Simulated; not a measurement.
## CaPbF₆: geometry relaxation (part 1 of 2)

System: CaPbF₆ (8 atoms in the cell).
Method: DFT, r2SCAN+rVV10, plane waves, PAW, no spin polarisation.

The structure derives from a Materials Project entry. The geometry comes from this level: PBEsol.

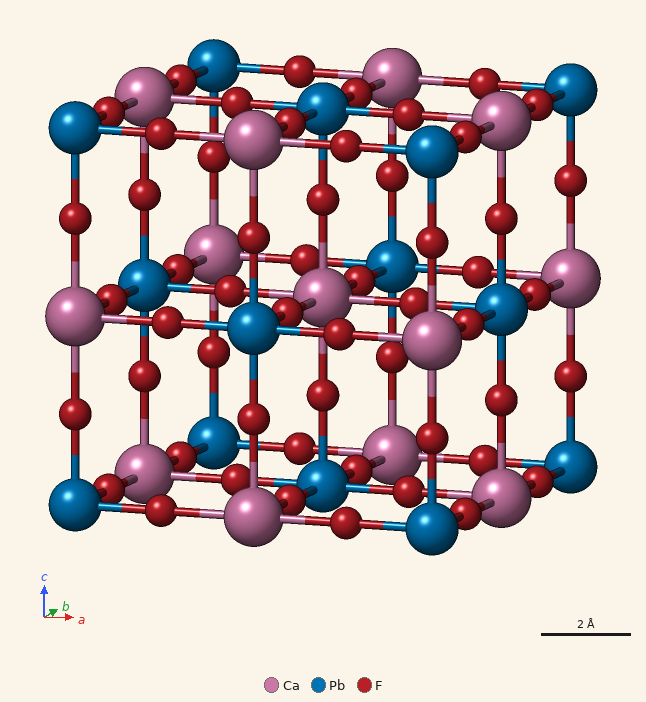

**Figure 1.** The input geometry (ball-and-stick view of the cell 4 times as large as that of the calculation, set on its symmetry axes, seen slightly off an axis). An atom can appear more than once, as a periodic image. Near neighbours in the periodic cell (some may lie outside the picture): Ca has 6 F at 2.24 Å; Pb has 6 F at 2.07 Å; F has 1 Ca at 2.24 Å and 1 Pb at 2.07 Å.

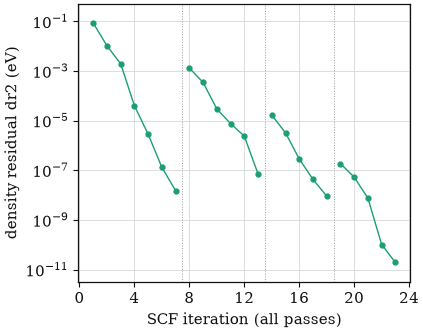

**Figure 2.** Convergence of the self-consistent field: density residual dr2 against the SCF iteration. The dotted lines part the SCF passes of the relaxation: geometry steps, rejected trials and re-solves on a re-selected basis. The passes take 7, 6, 5 and 5 iterations.

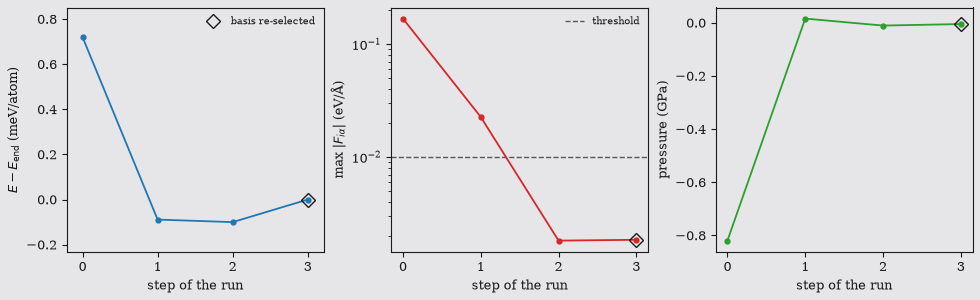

**Figure 3.** Progress of the relaxation, step by step (the first geometry is step 0 here and step 1 in the log). The largest moves relative to the cell, 0.005 Å, are those of F3, F4, F5, F6, F7 and F8. Ca and Pb stay in place. The energy falls by 0.8 meV per atom in 2 geometry steps. The largest force component goes from 0.17 to 0.0019 eV/Å. Pressure: −0.82 GPa at the start and 0.00 GPa at the end. A last SCF at the same geometry on a re-selected plane-wave basis shifts the energy by +0.1 meV per atom. (Atoms are counted from 1 in the order of the input.)

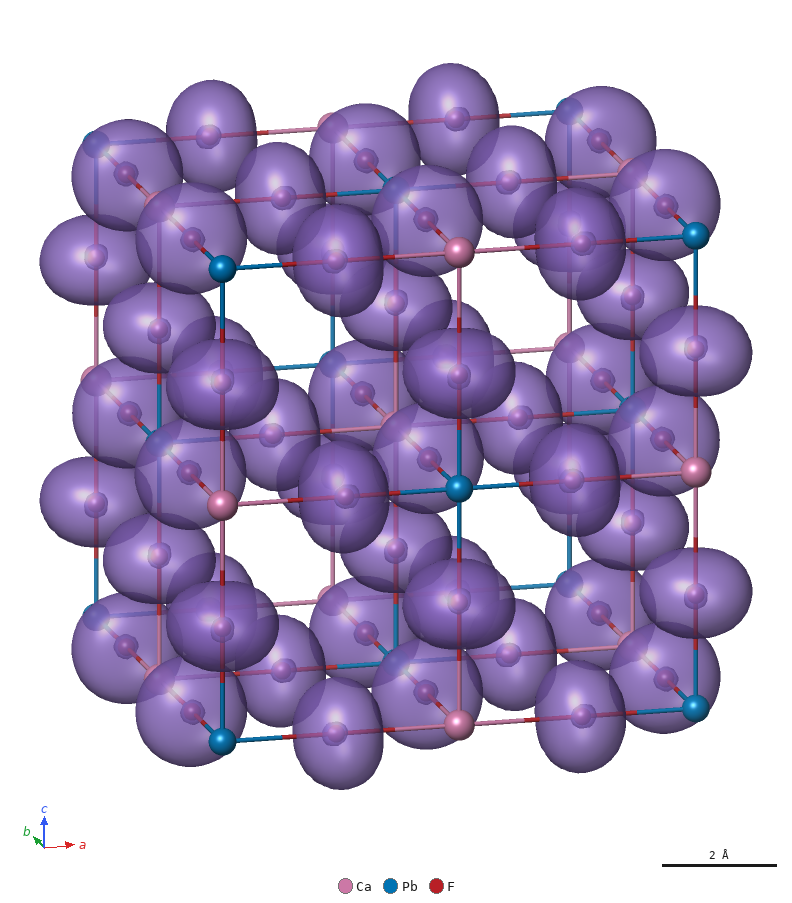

**Figure 4.** Isosurface of the ELF at 0.6 (purple), seen slightly off an axis. Core shells and regions of very low density are left out. Sticks mark near contacts. The outline is the cell set on symmetry axes. Values along the shortest contacts: Pb–F (2.06 Å): the ELF peaks at about 0.75 in the valence shell of F, 0.6 Å from its nucleus, and drops to about 0.20 between the two atoms. Core electrons are frozen (PAW), so the fields are smoothed inside the atomic spheres.

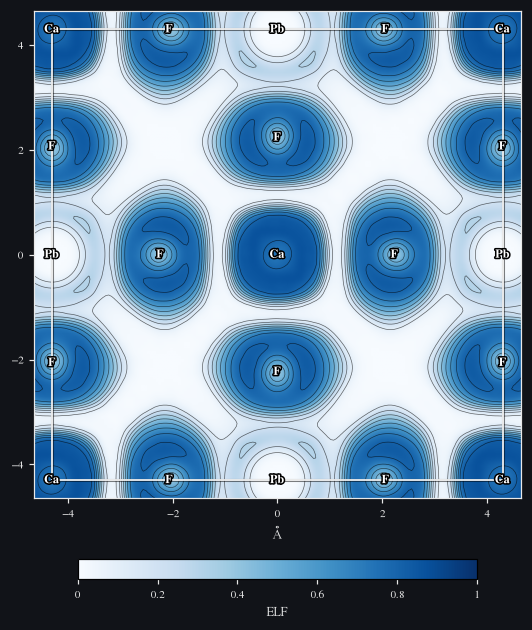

**Figure 5.** Electron localisation function on the (100) plane of the conventional cell. The section cuts through Ca, Pb and F sites. Pb–F (2.06 Å): the ELF peaks at about 0.75 in the valence shell of F, 0.6 Å from its nucleus, and drops to about 0.20 between the two atoms. Ca–F (2.23 Å): the ELF is about 0.05 at the midpoint, as expected for ionic bonding with no shared pair. The strong features right at Ca lie inside the PAW spheres (semicore, d or f shells) and say nothing about bonding.

These pictures come from the run below.

### Input
```yaml
crystal:
  lattice:
    - [0.0, 4.3101961186, 4.3101961186]
    - [4.3101961186, 0.0, 4.3101961186]
    - [4.3101961186, 4.3101961186, 0.0]
  atoms:
    - { symbol: Ca, position: [0.5, 0.5, 0.5] }
    - { symbol: Pb, position: [0.0, 0.0, 0.0] }
    - { symbol: F, position: [0.7594206493, 0.7594206493, 0.2405793507] }
    - { symbol: F, position: [0.7594206493, 0.2405793507, 0.7594206493] }
    - { symbol: F, position: [0.2405793507, 0.2405793507, 0.7594206493] }
    - { symbol: F, position: [0.2405793507, 0.7594206493, 0.7594206493] }
    - { symbol: F, position: [0.7594206493, 0.2405793507, 0.2405793507] }
    - { symbol: F, position: [0.2405793507, 0.7594206493, 0.2405793507] }
kpoints:
  mp_grid: { grid: [6, 6, 6] }
hamiltonian:
  xc: r2scan
  dispersion: rvv10
scf:
  occupations: { method: fermi_dirac, width: 0.03 }
relax:
  f_tol: 0.01
  cell: {}
  max_steps: 120
output:
  write_density: true
  write_potential: true
  elf: true
  volumetric_format: npy
```

Run as:
```bash
dft run input.yaml --threads 4 --pin off --max-ram 4608MiB --backend cpu --events-out ev --progress --plain --runs-dir out
```

### The program's output
```
Engine: dft, aarch64-unknown-linux-gnu
Pseudopotentials: kind: paw
Pseudopotential: Ca, paw, valence charge 10, recommended cutoff 500 eV (meta_gga), Ca.paw
Pseudopotential: Pb, paw, valence charge 14, recommended cutoff 500 eV (meta_gga), Pb.paw
Pseudopotential: F, paw, valence charge 7, recommended cutoff 500 eV (meta_gga), F.paw
Functional definition: r2SCAN+rVV10
  parameter k0 = 0.174
  parameter k1 = 0.065
  parameter a1 = 4.9479
  exchange = r2scan_x(k0 = k0, k1 = k1, a1 = a1)
  correlation = r2scan_c + rvv10(11.95, 0.0093)
Crystal: 8 atoms, lattice volume = 160.148 Å³
Basis set: ecut = 500 eV, 4015 PW (Γ), exchange–correlation on 200×200×200 points (64 copies of the dense FFT grid, shifted against one another)
Bands: 41, of which v1, the nominal top of the filled ones, is band 33 counted from 1 (32 counted from 0)
Symmetry: 48 space group operations
Space group: Fm-3m (ITA 225), of the structure as read, at distance tolerance 5.4e-5 Å
k-points: 16 of 216
Non-local potential: Ca, projectors of the file, l = 0: 3, l = 1: 2, l = 2: 2
Non-local potential: Pb, projectors of the file, l = 0: 2, l = 1: 2, l = 2: 2, l = 3: 2
Non-local potential: F, projectors of the file, l = 0: 2, l = 1: 2, l = 2: 1
PAW form: soft (Blöchl's): semilocal exchange-correlation on the pseudo side does not see the compensation charge
rVV10 density: all electrons in the spheres
PAW frozen core: Ca, regenerated for the run's functional (the file was generated under x = pbe(κ = 0.804, μ = 0.2195149727645171), c = pbe(β = 0.06672455060314922))
PAW frozen core: Pb, regenerated for the run's functional (the file was generated under x = pbe(κ = 0.804, μ = 0.2195149727645171), c = pbe(β = 0.06672455060314922))
PAW frozen core: F, regenerated for the run's functional (the file was generated under x = pbe(κ = 0.804, μ = 0.2195149727645171), c = pbe(β = 0.06672455060314922))
PAW one-centre angular grid: Ca, 302 points (default); XC on 160 Gauss nodes
PAW one-centre angular grid: Pb, 590 points (default); XC on 160 Gauss nodes
PAW one-centre angular grid: F, 302 points (default); XC on 160 Gauss nodes
Initial density: superposition of atomic densities (neutral atoms: chi_scale 0, normalization atom), corrected by the library's trained network
Initial wavefunctions: pseudopotential atomic-orbital guess
Functional: x = r2scan, c = r2scan + rvv10(b = 11.95, C = 0.0093); τ floored in thin density (d = 2e-4 eV/Å³)
SCF iter   1: F=—  HF=-18600.439273 eV  |F-HF|=—  |Δ(HF+E_count)|=         —  Δρ=8.36e-3  dr2=8.58e-2  dr2_τ=1.83e-1  ethr=1.77e-3  ⟨swp⟩=9.5  Hψ=3423  notcnv=0  defer=4
preconditioner: auto → Resta (q_TF=auto, 2.354 Å⁻¹)  ε∞=2.6  [insulator: Δε(μ)=4.498 eV  Ē_g=18.672 eV  σ=0.030 eV  W_gap=1.00  n_scr=26 (ndim 8)  ℏωp=23.5 eV  f_vac=0.348  D(μ)=0.00/eV (n_scr^D=0)  ε∞_Penn≈2.6]
SCF iter   2: F=—  HF=-18600.562728 eV  |F-HF|=—  |Δ(HF+E_count)|=   1.23e-1  Δρ=4.04e-3  dr2=1.03e-2  dr2_τ=1.93e-3  ethr=1.30e-4  ⟨swp⟩=3.2  Hψ=1471  notcnv=0  defer=33
SCF iter   3: F=—  HF=-18600.562896 eV  |F-HF|=—  |Δ(HF+E_count)|=   1.68e-4  Δρ=1.27e-3  dr2=1.95e-3  dr2_τ=1.98e-4  ethr=1.57e-5  ⟨swp⟩=3.0  Hψ=1239  notcnv=0  defer=33
SCF iter   4: F=—  HF=-18600.562558 eV  |F-HF|=—  |Δ(HF+E_count)|=   3.39e-4  Δρ=2.47e-4  dr2=3.96e-5  dr2_τ=9.52e-6  ethr=2.96e-6  ⟨swp⟩=2.1  Hψ=966  notcnv=0  defer=33
SCF iter   5: F=—  HF=-18600.562454 eV  |F-HF|=—  |Δ(HF+E_count)|=   1.04e-4  Δρ=3.91e-5  dr2=2.83e-6  dr2_τ=2.98e-7  ethr=6.00e-8  ⟨swp⟩=2.0  Hψ=1015  notcnv=0  defer=33
SCF iter   6: F=—  HF=-18600.562458 eV  |F-HF|=—  |Δ(HF+E_count)|=   3.90e-6  Δρ=7.18e-6  dr2=1.30e-7  dr2_τ=1.07e-8  ethr=4.28e-9  ⟨swp⟩=2.0  Hψ=911  notcnv=0  defer=33
SCF iter   7: F=-18600.562458 eV  HF=-18600.562458 eV  |F-HF|=9.24e-8  |Δ(HF+E_count)|=   6.31e-7  Δρ=2.09e-6  dr2=1.51e-8  dr2_τ=3.96e-10  ethr=1.52e-10  ⟨swp⟩=9.2  Hψ=4028  notcnv=0
SCF 1 converged in 7 iterations: F = -18600.562458 eV  dr2 = 1.51e-8
  greatest PAW one-centre occupation: 0.995 electrons in one spin orbital (limit 2), on the Ca atom at site 0 (counted from 0), in its partial waves of l = 0
relax step   1: F+E_penalty+E_count = -18600.56245827 eV  Δ(F+E_penalty+E_count) = +0.000e0 eV  max|allowed force component| = 1.685e-1 eV/Å  Δτ_max = 0.0000 Å  P = -0.819 GPa  Ω = 160.148 Å³  (7 SCF iters, dr2 threshold 1.00e-7 eV, accepted)
Crystal: 8 atoms, lattice volume = 158.828 Å³
rVV10 density: all electrons in the spheres
Initial density: handed on by an earlier stage of this run
Initial wavefunctions: those handed on with the density
iter 1 solved again at ethr=3.05e-6 eV; its pass at ethr=3.10e-3 eV (dr2=2.02e-3 eV) is discarded
SCF iter   1: F=—  HF=-18600.562874 eV  |F-HF|=—  |Δ(HF+E_count)|=         —  Δρ=1.39e-3  dr2=1.31e-3  dr2_τ=1.64e-2  ethr=3.05e-6  ⟨swp⟩=3.4  Hψ=3227  notcnv=0
preconditioner: auto → Resta (q_TF=auto, 2.357 Å⁻¹)  ε∞=2.6  [insulator: Δε(μ)=4.563 eV  Ē_g=18.516 eV  σ=0.030 eV  W_gap=1.00  n_scr=26 (ndim 8)  ℏωp=23.6 eV  f_vac=0.352  D(μ)=0.00/eV (n_scr^D=0)  ε∞_Penn≈2.6]
SCF iter   2: F=—  HF=-18600.569079 eV  |F-HF|=—  |Δ(HF+E_count)|=   6.20e-3  Δρ=6.88e-4  dr2=3.45e-4  dr2_τ=3.51e-5  ethr=1.99e-6  ⟨swp⟩=2.2  Hψ=1316  notcnv=0
SCF iter   3: F=—  HF=-18600.568915 eV  |F-HF|=—  |Δ(HF+E_count)|=   1.65e-4  Δρ=1.35e-4  dr2=2.95e-5  dr2_τ=4.16e-6  ethr=5.23e-7  ⟨swp⟩=2.6  Hψ=1293  notcnv=0
SCF iter   4: F=—  HF=-18600.568925 eV  |F-HF|=—  |Δ(HF+E_count)|=   1.04e-5  Δρ=6.76e-5  dr2=7.57e-6  dr2_τ=5.47e-7  ethr=4.46e-8  ⟨swp⟩=2.1  Hψ=1006  notcnv=0
SCF iter   5: F=—  HF=-18600.568929 eV  |F-HF|=—  |Δ(HF+E_count)|=   3.92e-6  Δρ=4.34e-5  dr2=2.37e-6  dr2_τ=1.71e-7  ethr=1.15e-8  ⟨swp⟩=2.0  Hψ=1166  notcnv=0
SCF iter   6: F=-18600.568931 eV  HF=-18600.568931 eV  |F-HF|=3.94e-7  |Δ(HF+E_count)|=   1.66e-6  Δρ=5.73e-6  dr2=7.18e-8  dr2_τ=3.90e-9  ethr=1.21e-9  ⟨swp⟩=9.6  Hψ=4378  notcnv=0
SCF 2 converged in 6 iterations: F = -18600.568931 eV  dr2 = 7.18e-8
relax step   2: F+E_penalty+E_count = -18600.56893112 eV  Δ(F+E_penalty+E_count) = -6.473e-3 eV  max|allowed force component| = 2.266e-2 eV/Å  Δτ_max = 0.0055 Å  P = +0.016 GPa  Ω = 158.828 Å³  energy of the carried Pulay correction = +6.756e-4 eV  (6 SCF iters, dr2 threshold 8.00e-7 eV, accepted)
Crystal: 8 atoms, lattice volume = 158.788 Å³
rVV10 density: all electrons in the spheres
iter 1 solved again at ethr=2.31e-8 eV; its pass at ethr=3.10e-3 eV (dr2=1.52e-5 eV) is discarded
SCF iter   1: F=—  HF=-18600.568958 eV  |F-HF|=—  |Δ(HF+E_count)|=         —  Δρ=1.98e-4  dr2=1.68e-5  dr2_τ=3.57e-4  ethr=2.31e-8  ⟨swp⟩=2.1  Hψ=2765  notcnv=0
preconditioner: auto → Resta (q_TF=auto, 2.357 Å⁻¹)  ε∞=2.6  [insulator: Δε(μ)=4.551 eV  Ē_g=18.504 eV  σ=0.030 eV  W_gap=1.00  n_scr=26 (ndim 8)  ℏωp=23.6 eV  f_vac=0.353  D(μ)=0.00/eV (n_scr^D=0)  ε∞_Penn≈2.6]
SCF iter   2: F=—  HF=-18600.569020 eV  |F-HF|=—  |Δ(HF+E_count)|=   6.19e-5  Δρ=9.66e-5  dr2=3.23e-6  dr2_τ=8.76e-7  ethr=2.31e-8  ⟨swp⟩=2.0  Hψ=1184  notcnv=0
SCF iter   3: F=—  HF=-18600.569021 eV  |F-HF|=—  |Δ(HF+E_count)|=   9.36e-7  Δρ=2.44e-5  dr2=2.85e-7  dr2_τ=8.54e-8  ethr=4.90e-9  ⟨swp⟩=2.0  Hψ=919  notcnv=0
SCF iter   4: F=—  HF=-18600.569021 eV  |F-HF|=—  |Δ(HF+E_count)|=   1.71e-7  Δρ=5.82e-6  dr2=4.31e-8  dr2_τ=3.64e-9  ethr=4.32e-10  ⟨swp⟩=2.3  Hψ=1019  notcnv=0
SCF iter   5: F=-18600.569021 eV  HF=-18600.569021 eV  |F-HF|=3.85e-9  |Δ(HF+E_count)|=   4.24e-8  Δρ=3.00e-6  dr2=9.03e-9  dr2_τ=1.20e-9  ethr=4.86e-11  ⟨swp⟩=7.9  Hψ=3741  notcnv=0
SCF 3 converged in 5 iterations: F = -18600.569021 eV  dr2 = 9.03e-9
relax step   3: F+E_penalty+E_count = -18600.56902116 eV  Δ(F+E_penalty+E_count) = -9.004e-5 eV  max|allowed force component| = 1.819e-3 eV/Å  Δτ_max = 0.0010 Å  P = -0.010 GPa  Ω = 158.788 Å³  energy of the carried Pulay correction = +6.964e-4 eV  (5 SCF iters, dr2 threshold 3.21e-8 eV, accepted)
rVV10 density: all electrons in the spheres
Initial wavefunctions: pseudopotential atomic-orbital guess (no wavefunctions were taken with the density)
iter 1 solved again at ethr=1.07e-7 eV; its pass at ethr=3.10e-3 eV (dr2=7.04e-5 eV) is discarded
SCF iter   1: F=—  HF=-18600.568337 eV  |F-HF|=—  |Δ(HF+E_count)|=         —  Δρ=3.54e-5  dr2=1.86e-7  dr2_τ=6.71e-7  ethr=1.07e-7  ⟨swp⟩=3.4  Hψ=5448  notcnv=0
preconditioner: auto → Resta (q_TF=auto, 2.357 Å⁻¹)  ε∞=2.6  [insulator: Δε(μ)=4.552 eV  Ē_g=18.506 eV  σ=0.030 eV  W_gap=1.00  n_scr=26 (ndim 8)  ℏωp=23.6 eV  f_vac=0.353  D(μ)=0.00/eV (n_scr^D=0)  ε∞_Penn≈2.6]
SCF iter   2: F=—  HF=-18600.568221 eV  |F-HF|=—  |Δ(HF+E_count)|=   1.16e-4  Δρ=1.80e-5  dr2=5.27e-8  dr2_τ=1.58e-7  ethr=2.81e-10  ⟨swp⟩=2.1  Hψ=1191  notcnv=0
SCF iter   3: F=—  HF=-18600.568221 eV  |F-HF|=—  |Δ(HF+E_count)|=   2.91e-7  Δρ=3.36e-6  dr2=7.55e-9  dr2_τ=1.75e-9  ethr=7.99e-11  ⟨swp⟩=2.0  Hψ=1168  notcnv=0
SCF iter   4: F=—  HF=-18600.568221 eV  |F-HF|=—  |Δ(HF+E_count)|=  2.62e-10  Δρ=3.49e-7  dr2=1.02e-10  dr2_τ=3.83e-11  ethr=1.14e-11  ⟨swp⟩=2.4  Hψ=948  notcnv=0
SCF iter   5: F=-18600.568221 eV  HF=-18600.568221 eV  |F-HF|=1.46e-10  |Δ(HF+E_count)|=  4.69e-10  Δρ=9.76e-8  dr2=1.93e-11  dr2_τ=2.65e-12  ethr=1.00e-12  ⟨swp⟩=7.1  Hψ=3284  notcnv=0
SCF 4 converged in 5 iterations: F = -18600.568221 eV  dr2 = 1.93e-11
```

Run time: the r2SCAN+rVV10 relaxation behind this (8 atoms in its input) took 21 s on 4 threads of Arm Neoverse V2, with a peak memory of 1.1 GiB. The host was shared, and the program was a development build.
